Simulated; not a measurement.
# Vibrational modes of Ca₂AsI

Ca₂AsI in the trigonal space group R3̄m, with a = 4.268 Å and c = 21.613 Å. The arrows show how the atoms move in two of the vibrations at the zone centre; half a period later all arrows turn round. Modes computed with LDA by linear response (a plane-wave cutoff of 420 eV and 9 × 9 × 9 k-points), at the computed lattice constants.

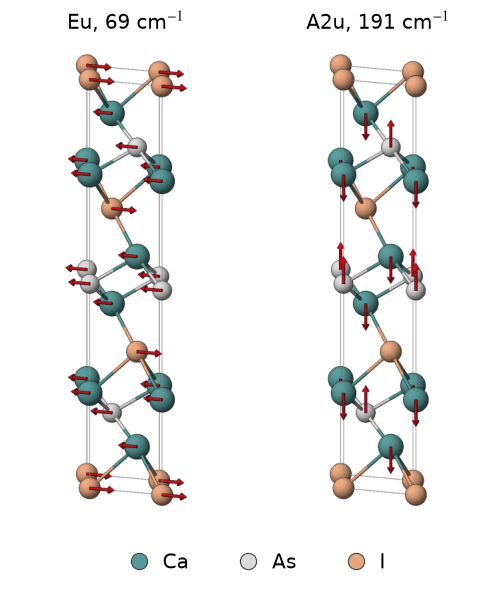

The Eu mode at 69 cm⁻¹ is twofold, so the motion can also point elsewhere; in it I has 55 % of the kinetic energy. The A2u mode at 191 cm⁻¹: Ca has 51 % of the kinetic energy.

Cost of the run (DFPT phonons, LDA, Ca2AsI, 4 atoms, k-mesh 9×9×9, cutoff 420 eV): 3.4 min of wall time on 4 threads of Arm Neoverse V2, shared host.
